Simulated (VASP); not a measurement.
# C on the N site in AlN, part 9 of 18

How easily does C on the N site form in AlN? The host is relaxed first, then a supercell is run with and without the defect. The start is a cell from a database of measured crystal structures.

VASP 6.6.1, plane waves and PAW; the level of theory is named at each step.

So far. Step 8 (Relaxing the defect): The 4 first neighbours (Al) lie 1.90 Å from the site in the perfect crystal and 1.90 Å on average after the relaxation (-0.2 %). Step 11 (Perfect supercell, share of exact exchange, functional …): Energy at zero smearing: -532.85262 eV.

The database entry behind the starting cell differs from later determinations by our own check (inner coordinate u about 0.002 short), so it need not match the best structure at ambient conditions.

### Step 12. Defect, share of exact exchange, functional PBE, share of exact exchange 0

This step: PBE; plane waves and PAW (Al, C, N) (VASP 6.6.1).

System of this step: Al36CN35. The cell holds 72 atoms: 36 Al, 1 C and 35 N. Its edges and angles: a = 9.384 Å, b = 9.384 Å, c = 10.036 Å, α = 90.0°, β = 90.0°, γ = 120.0°. It derives from AlN. Nearest the centre at fractional (0.222, 0.111, 0.440): C37 at 0.02 Å, Al1 at 1.89 Å, Al25 at 1.90 Å, Al23 at 1.90 Å, Al19 at 1.90 Å, Al2 at 3.04 Å, N61 at 3.13 Å, N59 at 3.13 Å. The cell carries charge −1.

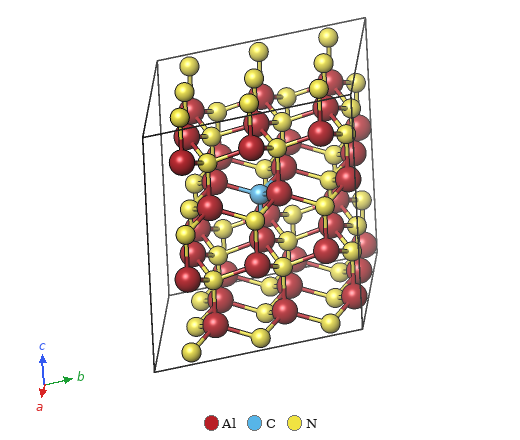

The cell of this step (aluminium red, carbon blue, nitrogen yellow). Some periodic images of atoms are drawn too.

This cell carries charge -1, set by NELECT and balanced by a uniform background.

File INCAR:

```
SYSTEM = Al36CN35
PREC = Normal
ENCUT = 400
EDIFF = 1E-04
NELM = 100
ISMEAR = 0
SIGMA = 0.05
LREAL = Auto
ALGO = Normal
GGA = PE
NELECT = 288
NBANDS = 194
LORBIT = 11
LWAVE = .FALSE.
LCHARG = .FALSE.
ISYM = 0
```

File POSCAR:

```
Al36CN35
1.0
    9.3838524717      0.0000000000      0.0000000000
   -4.6919262360      8.1266546259      0.0000000000
    0.0000000000      0.0000000000     10.0357198528
Al C N
36 1 35
Direct
    0.2220335453      0.1110704777      0.2516340190
    0.2220496197      0.1109649851      0.7433438660
    0.2212314499      0.4428269736      0.2504107220
    0.2220316185      0.4446598193      0.7500355673
    0.2214797932      0.7783666353      0.2503216188
    0.2223102169      0.7771494544      0.7499919769
    0.5548166044      0.1119639032      0.2503180227
    0.5558769109      0.1110195748      0.7499717466
    0.5549877093      0.4429270726      0.2503776175
    0.5561351101      0.4447460182      0.7500841755
    0.5556988987      0.7776423248      0.2508195440
    0.5556676267      0.7775238968      0.7489398973
    0.8901617745      0.1118833643      0.2502538564
    0.8882569759      0.1110007931      0.7499770069
    0.8889444936      0.4444001944      0.2499641488
    0.8889451057      0.4442907905      0.7498597107
    0.8905042082      0.7782830455      0.2502504448
    0.8886250513      0.7770138369      0.7498699225
    0.1111566328      0.2220922083      0.5004311780
    0.1111374665      0.2217564354      0.9975131441
    0.1112314162      0.5556471203      0.4997808198
    0.1113498191      0.5555213460      0.0002926596
    0.1114015447      0.8892594712      0.5003628761
    0.1113652401      0.8891623283      0.9974426020
    0.4440191520      0.2221214141      0.5004624469
    0.4437806638      0.2218415934      0.9975212273
    0.4437811247      0.5541491683      0.4989372919
    0.4444740945      0.5555038467      0.0004437193
    0.4439815962      0.8896822746      0.4987832309
    0.4446297070      0.8887046986      0.0003585878
    0.7778244683      0.2224045068      0.4997962693
    0.7775181660      0.2219630483      0.0003168948
    0.7778564423      0.5555222643      0.4997582465
    0.7776224002      0.5554926250      0.0003060595
    0.7794024453      0.8896777077      0.4987341465
    0.7777681434      0.8886636928      0.0002359834
    0.2221124165      0.1111756602      0.4427675080
    0.2220725133      0.1108896940      0.9368867195
    0.2215592792      0.4465423413      0.4406934480
    0.2229513257      0.4454830181      0.9403978516
    0.2217156383      0.7750362262      0.4405835105
    0.2230652614      0.7771686446      0.9403534104
    0.5584085400      0.1119929772      0.4405955292
    0.5558921278      0.1102962874      0.9403521759
    0.5583638044      0.4465351718      0.4406329136
    0.5560243320      0.4455056317      0.9404046191
    0.5556915579      0.7777566191      0.4410235159
    0.5556157400      0.7775719818      0.9402862614
    0.8867493009      0.1119717305      0.4405377284
    0.8874336777      0.1102433810      0.9403446959
    0.8890064681      0.4445304679      0.4406595274
    0.8888959932      0.4443763114      0.9405294511
    0.8869005461      0.7749292621      0.4405308012
    0.8877201492      0.7770354369      0.9402449622
    0.1100999186      0.2228550903      0.1865030065
    0.1089817671      0.2239949284      0.6934642377
    0.1110478650      0.5554580066      0.1903534295
    0.1108676135      0.5553270762      0.6908762259
    0.1104574083      0.8873341167      0.1865196081
    0.1093569557      0.8849040120      0.6933968765
    0.4458207767      0.2229695554      0.1865502882
    0.4482037911      0.2241015985      0.6935025561
    0.4443924527      0.5553922820      0.1909609549
    0.4444092851      0.5552767529      0.6903183421
    0.4446563830      0.8888722684      0.1908904610
    0.4445891469      0.8887339701      0.6902440986
    0.7776141937      0.2222353294      0.1903595658
    0.7777426747      0.2223798048      0.6908634023
    0.7777919663      0.5553559632      0.1903169215
    0.7779299582      0.5551582873      0.6908003715
    0.7778745169      0.8887838790      0.1907978967
    0.7779083891      0.8886568350      0.6901892406
```

File KPOINTS:

```
Automatic mesh
0
Gamma
1 1 1
0 0 0
```

Potentials, in the order of the species: Al, C and N (PBE family, release 64).

Command:

```console
$ export OMP_NUM_THREADS=5
$ mpirun -np 1 vasp_gam
```

The program printed:

```text
[... set-up lines as in an earlier step ...]
 entering main loop
       N       E                     dE             d eps       ncg     rms          rms(c)
DAV:   1     0.175932828283E+04    0.17593E+04   -0.13149E+05   388   0.115E+03
DAV:   2    -0.422818572679E+03   -0.21821E+04   -0.20602E+04   502   0.282E+02
DAV:   3    -0.606285062661E+03   -0.18347E+03   -0.18202E+03   456   0.858E+01
DAV:   4    -0.609688311713E+03   -0.34032E+01   -0.33887E+01   464   0.130E+01
DAV:   5    -0.609748615308E+03   -0.60304E-01   -0.60244E-01   448   0.172E+00BRMIX: very serious problems
 the old and the new charge density differ
 old charge density:   287.00000 new  288.00000
    0.515E+01
DAV:   6    -0.522390018259E+03    0.87359E+02   -0.36928E+02   440   0.339E+01    0.184E+01
DAV:   7    -0.522271001791E+03    0.11902E+00   -0.96036E+00   448   0.613E+00    0.127E+01
DAV:   8    -0.522111870887E+03    0.15913E+00   -0.82255E-01   448   0.262E+00    0.140E+00
DAV:   9    -0.522098475982E+03    0.13395E-01   -0.17173E-01   456   0.818E-01    0.999E-01
DAV:  10    -0.522103033232E+03   -0.45572E-02   -0.25919E-02   456   0.365E-01    0.459E-01
DAV:  11    -0.522106829460E+03   -0.37962E-02   -0.51426E-03   416   0.186E-01    0.155E-01
DAV:  12    -0.522106915159E+03   -0.85699E-04   -0.91096E-04   456   0.888E-02
   1 F= -.52210692E+03 E0= -.52210692E+03  d E =-.897421E-13
```

Elapsed: 32 s, on 1 × NVIDIA H100 80GB HBM3, 81559 MiB with 1 MPI rank of AMD EPYC 7R13 (Zen 3), card shared with another run, shared host; peak memory 1.8 GiB.

From OUTCAR (step 12):

```text
NELECT = 288

 E-fermi :   7.0949

 k-point     1 :       0.0000    0.0000    0.0000
  band No.  band energies     occupation
    ...
    140       5.7329      2.00000
    141       5.8646      2.00000
    142       6.6828      2.00000
    143       6.8329      2.00000
    144       6.8353      2.00000
    145      10.1173      0.00000
    146      10.9931      0.00000
    147      10.9940      0.00000
    148      11.7839      0.00000
    149      11.7857      0.00000
    ...

  Total        3.0476354      2.9078756     -7.6266960     -0.1197647      0.0035279     -0.0061750
  in kB        6.3801675      6.0875831    -15.9663452     -0.2507251      0.0073856     -0.0129272
  external PRESSURE =      -1.1661982 kB  Pullay stress =       0.0000000 kB

 POSITION                                       TOTAL-FORCE (eV/Angst)
 -----------------------------------------------------------------------------------
      1.56240      0.90263      2.52533         0.010306      0.001925     -0.040270
      1.56304      0.90177      7.45999         0.010942      0.005166     -0.086828
     -0.00171      3.59870      2.51305         0.011455      0.001667     -0.085993
     -0.00280      3.61360      7.52715         0.000821     -0.001256     -0.063439
     -1.57371      6.32552      2.51216         0.000766      0.002321     -0.083515
     -1.56020      6.31563      7.52671        -0.015719     -0.002284     -0.065158
      4.68099      0.90989      2.51212         0.000571      0.002538     -0.077247
      4.69537      0.90222      7.52651         0.002787      0.016405     -0.060342
      3.12974      3.59952      2.51272        -0.006141     -0.009700     -0.079793
      3.13197      3.61430      7.52763         0.002841     -0.011621     -0.070908
      1.56596      6.31963      2.51715        -0.009803      0.002888     -0.068291
      1.56622      6.31867      7.51615        -0.005276      0.002759     -0.053853
      7.82820      0.90924      2.51148         0.005602      0.002893     -0.076813
      7.81446      0.90207      7.52656         0.005589      0.010918     -0.064727
      6.25663      3.61149      2.50857        -0.007867     -0.003880     -0.064832
      6.25715      3.61060      7.52538        -0.007234     -0.000167     -0.066929
      4.70471      6.32484      2.51144        -0.008305      0.000928     -0.076101
      4.69303      6.31452      7.52548         0.002540      0.000220     -0.062521
      0.00104      1.80487      5.02219         0.027409     -0.016433     -0.080902
      0.00243      1.80214     10.01076         0.002300      0.008406     -0.069873
     -1.56328      4.51555      5.01566         0.003934     -0.000392     -0.063009
     -1.56157      4.51453      0.00294         0.002437      0.003993     -0.067231
     -3.12696      7.22670      5.02150         0.002330      0.024256     -0.083034
     -3.12685      7.22592     10.01005         0.003251      0.001274     -0.058196
[...]
-----------------------------------------------------------------------------------
    total drift:                                0.011120     -0.008353      0.050014

  FREE ENERGIE OF THE ION-ELECTRON SYSTEM (eV)
  ---------------------------------------------------
  free  energy   TOTEN  =      -522.1069151588 eV

  energy  without entropy=     -522.1069151588  energy(sigma->0) =     -522.10691516

[... 6 parts as in an earlier step ...]

[... 3 further parts left out ...]
```

This step gave:

```yaml
electronic_cycles: 12
free_energy_toten: -522.1069 eV
fermi_energy: 7.095 eV
gap_on_the_k_mesh: 3.282 eV
least_direct_gap_on_the_k_mesh: 3.282 eV
```

Force (size) by element, in eV/Å:

| element | atoms | mean | spread (r.m.s.) | least | largest |
| --- | --- | --- | --- | --- | --- |
| Al | 36 | 0.070 | 0.010 | 0.042 | 0.088 |
| C | 1 | 0.117 | 0.000 | 0.117 | 0.117 |
| N | 35 | 0.070 | 0.010 | 0.048 | 0.089 |

The atoms nearest the centre:

| atom | distance (Å) | force (eV/Å) |
| --- | --- | --- |
| C37 | 0.02 | 0.005, -0.005, 0.117 |
| Al1 | 1.89 | 0.010, 0.002, -0.040 |
| Al25 | 1.90 | -0.016, -0.019, -0.085 |
| Al23 | 1.90 | 0.002, 0.024, -0.083 |
| Al19 | 1.90 | 0.027, -0.016, -0.081 |
| Al2 | 3.04 | 0.011, 0.005, -0.087 |
| N61 | 3.13 | 0.013, 0.000, 0.058 |
| N59 | 3.13 | -0.001, -0.019, 0.053 |
| N55 | 3.13 | -0.004, 0.012, 0.062 |
| N62 | 3.13 | 0.002, -0.009, 0.061 |
| N60 | 3.14 | -0.008, -0.005, 0.066 |
| N56 | 3.14 | -0.001, 0.000, 0.067 |
| N43 | 3.15 | 0.023, 0.007, 0.067 |
| N53 | 3.15 | 0.001, -0.031, 0.064 |

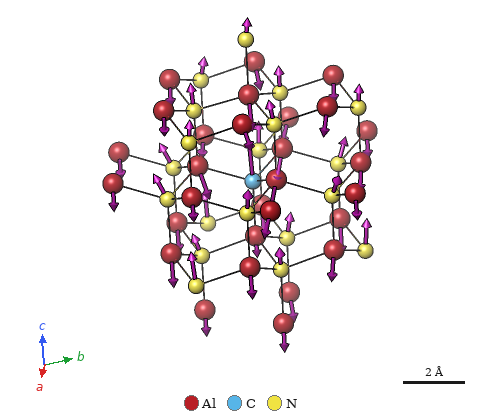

Force as arrows, the longest 0.117 eV/Å. Atoms within 5 Å of the centre.

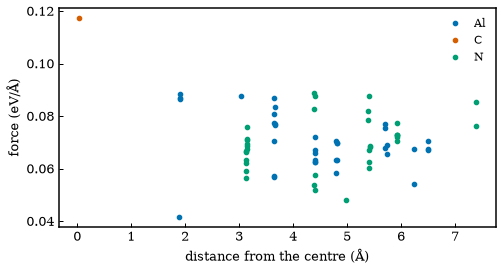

Force against distance from the centre.

Energy at zero smearing: -522.10692 eV.

(Continued in part 10 of 18.)

[Lines on the potential files, build, host, timing and source positions are cut from VASP's logs without a mark.]

[Logs are printed without paths, hosts, clocks, repeated set-up lines and the standing remarks that a program may print on its own settings, such as how far it seeks lower states.]

[Hosts, paths, dates, database ids (printed as entryN), source tags and the programs' standing remarks are cut or masked in the printed files.]

[Runs that stopped without an error message from VASP are left out.]

[In band tables of VASP the shares of atoms and orbitals are scaled to a sum of 1 inside the atoms' spheres.]
